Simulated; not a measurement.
# MnGa4: what the fields show

```cif
data_structure
_symmetry_space_group_name_H-M 'P 1'
_symmetry_Int_Tables_number 1
_cell_length_a 5.5096
_cell_length_b 5.5096
_cell_length_c 5.5096
_cell_angle_alpha 90.000
_cell_angle_beta 90.000
_cell_angle_gamma 90.000
_cell_volume 167.24
loop_
_atom_site_label
_atom_site_type_symbol
_atom_site_fract_x
_atom_site_fract_y
_atom_site_fract_z
_atom_site_occupancy
Mn1 Mn 0.00000 0.00000 0.00000 1
Mn2 Mn 0.50000 0.50000 0.50000 1
Ga1 Ga 0.25000 0.25000 0.75000 1
Ga2 Ga 0.75000 0.75000 0.25000 1
Ga3 Ga 0.25000 0.75000 0.25000 1
Ga4 Ga 0.75000 0.25000 0.75000 1
Ga5 Ga 0.75000 0.25000 0.25000 1
Ga6 Ga 0.25000 0.75000 0.75000 1
Ga7 Ga 0.25000 0.25000 0.25000 1
Ga8 Ga 0.75000 0.75000 0.75000 1
```

Space group Im-3m; a structure from a database of computed crystals, not necessarily the ambient phase; spin-polarised.

Computed with DFT PBEsol, scalar-relativistic, plane waves, PAW.

The density is the valence pseudo-density of a PAW calculation; it isn't the true density close to the nuclei.

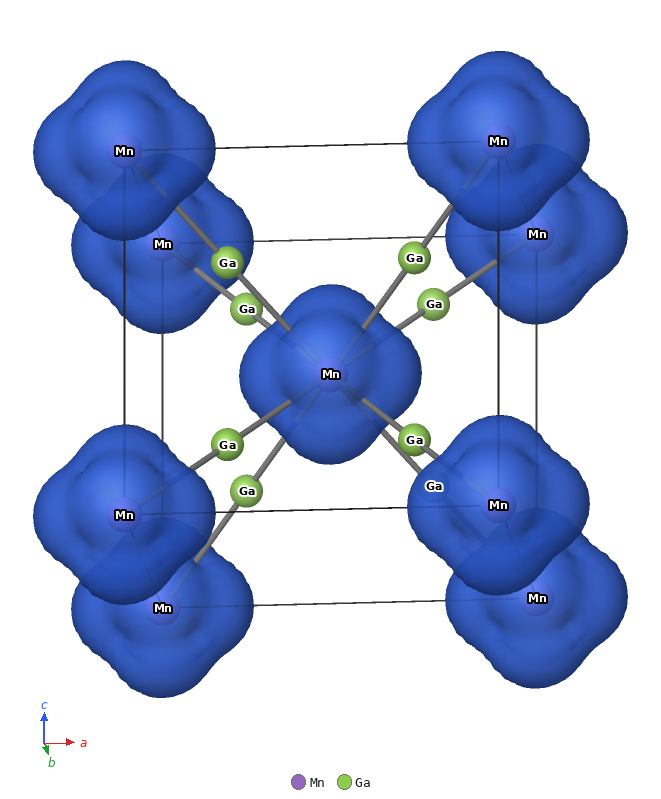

Figure 1. Isosurface of the spin density at +0.005 e/Å³ (blue), seen at an oblique angle. Sticks mark near contacts.

Question: Which atoms carry the moments, and with what signs?

Answer: The spin density sits on Mn: +0.6 μB (×2) in one cell of 10 atoms: parallel moments, as they must be, since the calculation's own cell holds one magnetic site. The cell of the calculation (5 atoms) carries 0.5 μB of net spin moment.

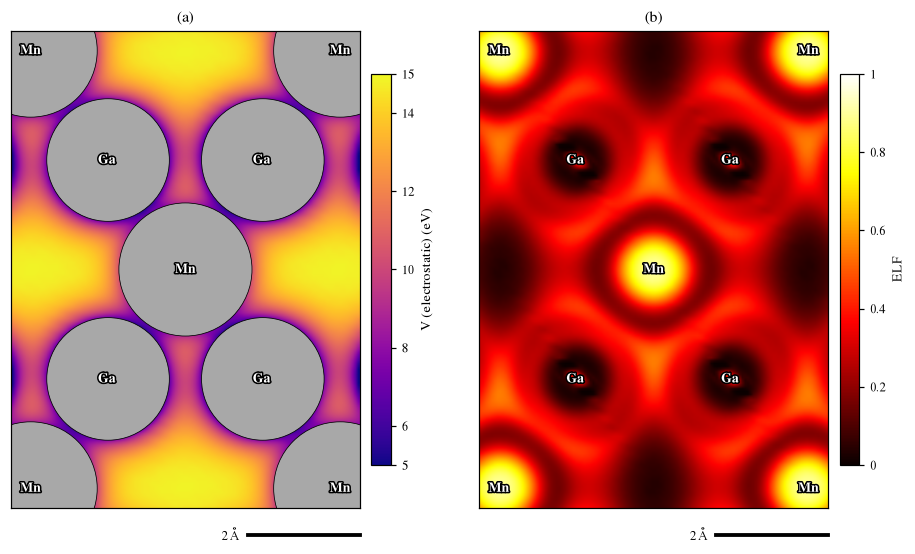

Figure 2. (a) electrostatic potential (local pseudopotential plus Hartree) felt by an electron; (b) ELF on the (101̄) plane of the conventional cell. Grey discs cover the atomic cores in the potential map.

Question: What do the fields say about this system?

Answer: The section cuts through Mn and Ga sites. Mn–Ga (2.39 Å): the ELF is about 0.35 at the midpoint. The features right at Mn and Ga lie inside the PAW spheres, where the map follows smoothed inner orbitals and isn't to be read closely. Outside the cores the potential energy rises away from the atoms and is highest about 2.4 Å from the nearest atoms; its zero is arbitrary.

Question: Does the calculation give a band gap?

Answer: It is gapless in this calculation (a metal or semimetal).

Time and hardware: the PBEsol single point behind this (5 atoms in its input) took 18 s on 2 threads of Arm Neoverse V1, with a peak memory of 0.54 GiB. The command was `dft run input.yaml --threads 2 --pin off --max-ram 5120MiB --backend cpu --events-out ev --progress --plain --runs-dir out`. The host was shared, so the time is rough. The program was a development build.
